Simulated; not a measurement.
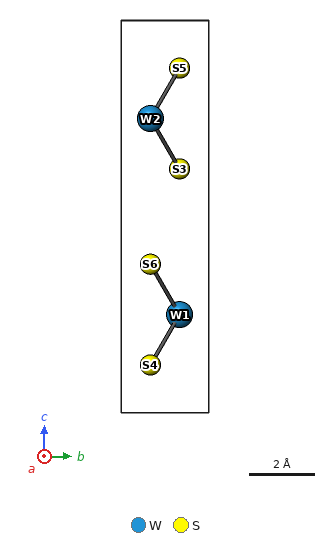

Fig. 1: The structure (ball-and-stick view of the cell of the calculation, along the a axis; atoms are numbered from 1 in the order of the input). An atom can appear more than once, as a periodic image.

## Single-point calculation of WS₂

The run: single-point calculation of WS₂ (P6₃/mmc, 6 atoms in the cell). Method and program: DFT, LDA, plane waves, PAW, no spin polarisation.

The structure derives from a Materials Project entry. Figures and captions count atoms from 1; the log counts them from 0 in places.

Input:
```yaml
crystal:
  lattice:
    - [3.1267849885, 2.8e-09, 0.0]
    - [-1.5633924967, 2.7078752308, 0.0]
    - [0.0, 0.0, 12.1627005541]
  atoms:
    - { symbol: W, position: [0.3333333333, 0.6666666667, 0.25] }
    - { symbol: W, position: [0.6666666667, 0.3333333333, 0.75] }
    - { symbol: S, position: [0.3333333333, 0.6666666667, 0.621575388] }
    - { symbol: S, position: [0.6666666667, 0.3333333333, 0.121575388] }
    - { symbol: S, position: [0.3333333333, 0.6666666667, 0.878424612] }
    - { symbol: S, position: [0.6666666667, 0.3333333333, 0.378424612] }
basis:
  ecutwfc: 420
kpoints:
  mp_grid: { grid: [12, 12, 4] }
hamiltonian:
  xc: lda
scf:
  occupations: { method: gaussian, width: 0.001 }
output:
  forces: true
  eigenvalues: true
  stress: true
```

Run on 8 threads of Intel Xeon @ 2.50GHz (Skylake/Cascade Lake), 192 GiB of memory available, shared host.

Launched with:
```bash
dft run input.yaml --threads 8 --pin off --max-ram 28672MiB --backend cpu --events-out ev --progress --plain --runs-dir out
```

What the program printed:
```
Engine: dft, x86_64-unknown-linux-gnu
Pseudopotentials: kind: paw
Pseudopotential: W, paw, valence charge 14, recommended cutoff 420 eV (normal), W.paw
Pseudopotential: S, paw, valence charge 6, recommended cutoff 420 eV (normal), S.paw
Functional definition: SPW92
  exchange = slater_x
  correlation = pw_c
Crystal: 6 atoms, lattice volume = 102.981 Å³
Basis set: ecut = 420 eV, 2009 PW (Γ)
Bands: 32, of which v1, the nominal top of the filled ones, is band 26 counted from 1 (25 counted from 0)
Symmetry: 24 space group operations
Space group: P63/mmc (ITA 194), of the structure as read, at distance tolerance 4.7e-5 Å
k-points: 57 of 576
Non-local potential: W, projectors of the file, l = 0: 3, l = 1: 2, l = 2: 2, l = 3: 1
Non-local potential: S, projectors of the file, l = 0: 2, l = 1: 2, l = 2: 2
PAW form: soft (Blöchl's): semilocal exchange-correlation on the pseudo side does not see the compensation charge
PAW frozen core: W, regenerated for the run's functional, and the local potential with it (the file was generated under x = pbe(κ = 0.804, μ = 0.2195149727645171), c = pbe(β = 0.06672455060314922))
PAW frozen core: S, regenerated for the run's functional, and the local potential with it (the file was generated under x = pbe(κ = 0.804, μ = 0.2195149727645171), c = pbe(β = 0.06672455060314922))
PAW one-centre angular grid: W, 590 points (default); XC on 64 Gauss nodes
PAW one-centre angular grid: S, 110 points (default); XC on 64 Gauss nodes
Initial density: superposition of atomic densities (neutral atoms: chi_scale 0, normalization atom), corrected by the library's trained network
Initial wavefunctions: pseudopotential atomic-orbital guess
Functional: x = slater, c = lda
SCF iter   1: F=—  HF=-23743.405497 eV  |F-HF|=—  |Δ(HF+E_count)|=         —  Δρ=9.94e-3  dr2=1.50e-1  ethr=1.77e-3  ⟨swp⟩=6.6  Hψ=8651  notcnv=0
preconditioner: auto → Resta (q_TF=auto, 2.435 Å⁻¹)  ε∞=7.7  [insulator: Δε(μ)=0.845 eV  Ē_g=8.467 eV  σ=0.001 eV  W_gap=1.00  n_scr=26 (ndim 8)  ℏωp=22.0 eV  f_vac=0.013  D(μ)=0.00/eV (n_scr^D=0)  ε∞_Penn≈7.7]
SCF iter   2: F=—  HF=-23743.381826 eV  |F-HF|=—  |Δ(HF+E_count)|=   2.37e-2  Δρ=4.04e-3  dr2=7.74e-3  ethr=2.88e-4  ⟨swp⟩=2.6  Hψ=2780  notcnv=0  defer=82
SCF iter   3: F=—  HF=-23743.381349 eV  |F-HF|=—  |Δ(HF+E_count)|=   4.76e-4  Δρ=2.24e-3  dr2=2.63e-3  ethr=1.49e-5  ⟨swp⟩=2.1  Hψ=2490  notcnv=0  defer=82
SCF iter   4: F=—  HF=-23743.381191 eV  |F-HF|=—  |Δ(HF+E_count)|=   1.58e-4  Δρ=4.98e-4  dr2=2.25e-4  ethr=5.06e-6  ⟨swp⟩=2.4  Hψ=2454  notcnv=0  defer=82
SCF iter   5: F=—  HF=-23743.381167 eV  |F-HF|=—  |Δ(HF+E_count)|=   2.36e-5  Δρ=6.85e-5  dr2=9.31e-6  ethr=4.33e-7  ⟨swp⟩=2.2  Hψ=2736  notcnv=0  defer=82
SCF iter   6: F=—  HF=-23743.381168 eV  |F-HF|=—  |Δ(HF+E_count)|=   4.08e-7  Δρ=1.20e-5  dr2=2.28e-7  ethr=1.79e-8  ⟨swp⟩=2.0  Hψ=2602  notcnv=0  defer=82
SCF iter   7: F=-23743.381168 eV  HF=-23743.381168 eV  |F-HF|=8.33e-10  |Δ(HF+E_count)|=   4.51e-8  Δρ=2.30e-6  dr2=6.13e-9  ethr=1.92e-10  ⟨swp⟩=9.7  Hψ=7796  notcnv=0
SCF 1 converged in 7 iterations: F = -23743.381168 eV  dr2 = 6.13e-9
  greatest PAW one-centre occupation: 1.000 electrons in one spin orbital (limit 2), on the W atom at site 1 (counted from 0), in its partial waves of l = 0
```

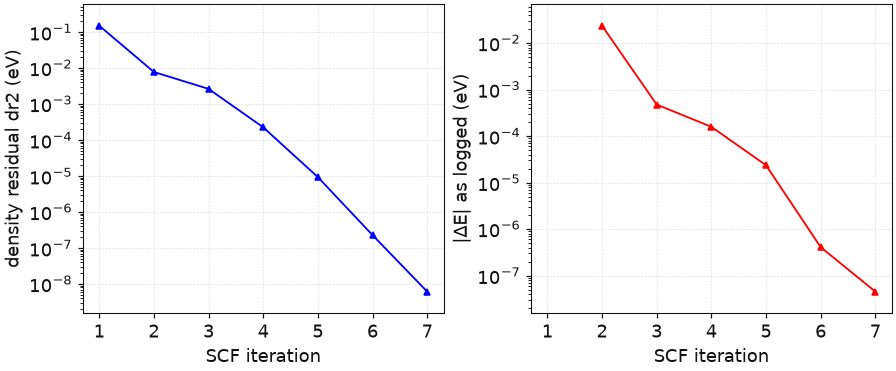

Fig. 2: Convergence of the self-consistent field: density residual dr2 and size of the energy change against the SCF iteration. The residual falls at every step.

```
SCF converged after 7 iterations
Free energy (F): -23743.381168 eV
Harris-Foulkes:  -23743.381168 eV  (|F-HF|=8.33e-10)
Internal energy: -23743.381168 eV  (E = F + TS)
E sigma→0 (E₀):  -23743.381168 eV
Fermi energy:    12.473525 eV
--- Per-component energies (eV) ---
  E_band       = -358.889095
  E_kinetic    = 1340.382710
  E_local      = -3429.449302  (includes V_loc(G=0)·N_el)
  E_nonlocal   = 130.611429
  E_hartree    = 1358.724349
  E_xc         = -919.676507
  E_vxc        = -834.681674  (∫ρ·V_xc dr)
  E_paw        = -18894.945898  (= ΣΔE_a)
  E_vpaw       = -283.199305  (= ΣTr[D̂ρ^β])
  E_aug_tail   = -0.000130  (compensation charges beyond the density's cutoff)
  E_ewald      = -3330.206915
  E_core_change = 1.179096  (= ΣΔE_core)
  E_smearing   = -0.000000  (= −TS)
  E_closure    = -0.000000  (closes the sum)
  Σ components = -23743.381168   (vs F -23743.381168, Δ=0.00e0)
--- Forces (eV/Å), atoms counted from 1 ---
  atom   1  W     -0.00000000     0.00000000     0.00000000
  atom   2  W      0.00000000    -0.00000000    -0.00000000
  atom   3  S      0.00000000    -0.00000000    -0.00162309
  atom   4  S      0.00000000     0.00000000    -0.00162309
  atom   5  S      0.00000000     0.00000000     0.00162309
  atom   6  S      0.00000000     0.00000000     0.00162309
  max |Σ_I F_I| component: 2.89e-18 eV/Å
--- Stress (GPa, compression-positive) ---
        0.003947       0.000000       0.000000
        0.000000       0.003947      -0.000000
        0.000000      -0.000000      -0.005379
  P = ⅓ Tr σ = 0.0008 GPa (0.008 kbar)
--- Band table (eV; the first three rows and the last of 57) ---
  k-point 0: bands = ["-62.4667", "-62.4667", "-26.7933", "-26.7933", "-26.5743", "-26.5743", "-26.5743", "-26.5743", "-3.7497", "-3.4824", "-2.1490", "-1.6326", "4.1635", "5.3473", "7.9949", "8.4601", "8.4601", "8.4750", "8.4750", "9.7446", "9.7446", "9.8045", "9.8045", "10.6015", "10.6479", "12.0515", "14.3623", "14.3623", "14.3721", "14.3721", "14.4406", "14.4406"]
  k-point 1: bands = ["-62.4667", "-62.4667", "-26.7933", "-26.7933", "-26.5743", "-26.5743", "-26.5743", "-26.5743", "-3.7178", "-3.5313", "-2.0663", "-1.7040", "4.3027", "5.1173", "8.3117", "8.4623", "8.4623", "8.4728", "8.4728", "9.7533", "9.7533", "9.7957", "9.7957", "9.8446", "11.2669", "11.9712", "14.3589", "14.3589", "14.3594", "14.3594", "14.4834", "14.4834"]
  k-point 2: bands = ["-62.4667", "-62.4667", "-26.7933", "-26.7933", "-26.5743", "-26.5743", "-26.5743", "-26.5743", "-3.6326", "-3.6326", "-1.8800", "-1.8800", "4.6707", "4.6707", "8.4675", "8.4675", "8.4675", "8.4675", "9.0232", "9.0232", "9.7745", "9.7745", "9.7745", "9.7745", "11.7172", "11.7172", "14.3541", "14.3541", "14.3541", "14.3541", "14.5621", "14.5621"]
  k-point 56: bands = ["-62.4419", "-62.4419", "-26.8789", "-26.8789", "-26.8384", "-26.8384", "-26.7066", "-26.7066", "-0.9198", "-0.9198", "-0.8876", "-0.8876", "5.3165", "5.3165", "5.7779", "5.7779", "6.7070", "6.7070", "7.1866", "7.1866", "8.2292", "8.2292", "8.8874", "8.8874", "11.3038", "11.3038", "13.3230", "13.3230", "14.4952", "14.4952", "15.4905", "15.4905"]
```

Summary:

```csv
quantity,value
outcome,converged
space group (tolerance 0.01 Å),P6₃/mmc (194)
electrons treated,52
free energy,−23743.3812 eV
Fermi energy,12.474 eV
gap on the k-point mesh,0.84 eV
pressure,0.00 GPa
largest force (length of the vector),0.002 eV/Å
wall time,2.1 s (CPU time 12 s)
peak memory,0.62 GiB
```

Settings chosen away from the usual ones: scf.occupations.width set to 0.001 (from 0.02). Spin–orbit coupling is left out, which matters for W.
